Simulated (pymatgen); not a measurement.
# CuS₂: X-ray and neutron lines compared

CuS₂, orthorhombic, space group Pbca (No. 61), a = 5.563 Å, b = 5.664 Å and c = 7.031 Å (computed by DFT). The two patterns below are simulations from the same structure, for Co Kα radiation (1.7903 Å) and neutrons of 1.5402 Å (without magnetic scattering). The axis Q = 4π sin θ/λ doesn’t depend on the wavelength, so lines of the same planes stand at the same place.

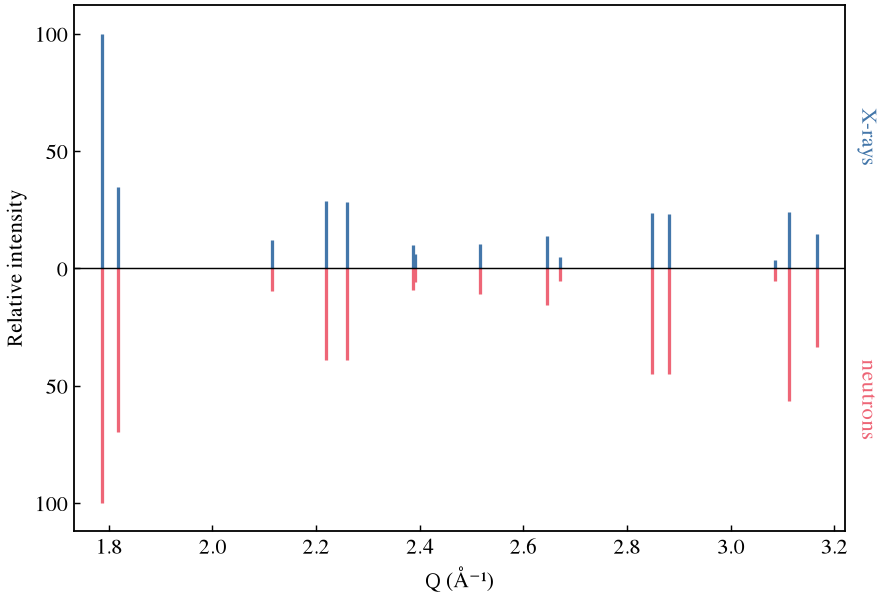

(002), at d = 3.516 Å, is the strongest line with both in the range shown. (111) goes from 34 % with X-rays to 70 % with neutrons. X-rays scatter from electrons, so Cu with 29 of them outweighs S with 16, and the atoms' scattering falls off towards high Q. Neutrons scatter from nuclei, without such a fall-off, and with scattering lengths that have nothing to do with the number of electrons: 7.7 fm for Cu and 2.8 fm for S. The X-ray pattern was computed with B factors of 0.7 to 0.9 Å², the neutron pattern with the atoms at rest. Both patterns are scaled to their strongest line in the range shown; lines under about 1 % are missing. Whether CuS₂ takes this structure at room conditions isn't tested here.

Run times and hardware (pymatgen, CuS2), all on 1 thread of Intel Xeon 6975P-C (Granite Rapids), shared host:

| run | wall time |
| --- | --- |
| X-ray powder pattern | 1.1 s |
| neutron powder pattern | 0.91 s |
